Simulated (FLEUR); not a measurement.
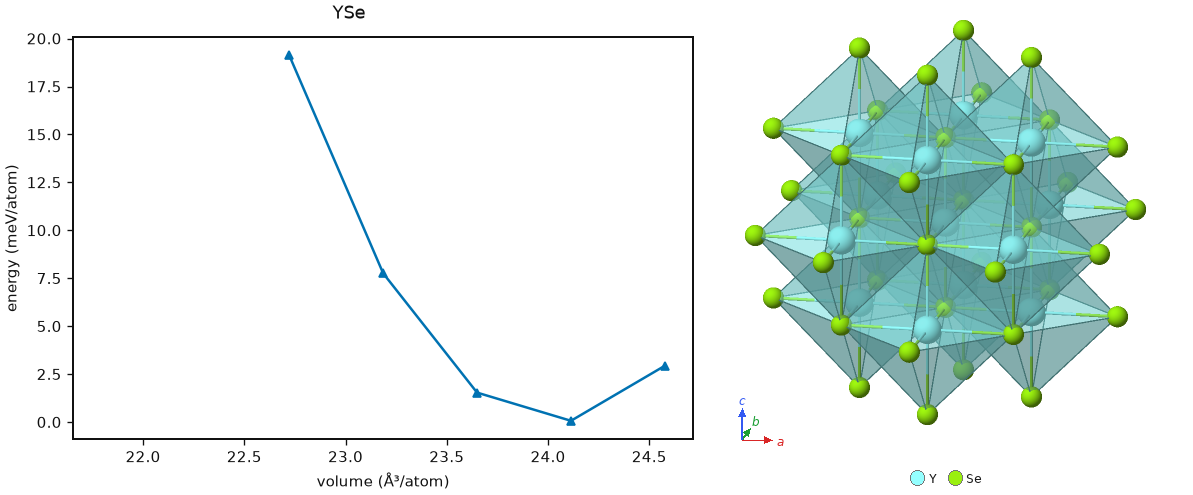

The plot gives the computed energy against volume for YSe, space group Fm-3m (No. 225). The conventional cell is drawn beside the plot.

Starting cell:
```yaml
crystal:
  lattice:
    - [0.00000, 2.85150, 2.85150]
    - [2.85150, 0.00000, 2.85150]
    - [2.85150, 2.85150, 0.00000]
  atoms:
    - { symbol: Y, position: [0.50000, 0.50000, 0.50000] }
    - { symbol: Se, position: [0.00000, 0.00000, 0.00000] }
```

Method: all-electron LAPW DFT, no spin polarisation; energies at scaled volumes of the given cell, shape and fractions fixed, counted from the fit's minimum, third-order Birch-Murnaghan fit (FLEUR MaX-R8.1 (later development tree)). Level: PBE.

k mesh 8×8×8; occupations Fermi–Dirac; smearing width 0.05 eV; potentials all electron; program settings basis FLAPW, kmax 3.8 1/bohr.

The points at volume 21.79 Å³/atom and 22.26 Å³/atom are left out of the plot. What values does the calculation give there?

```
volume (Å³/atom)  energy (meV/atom)
           21.79              60.42
           22.26              36.71
```
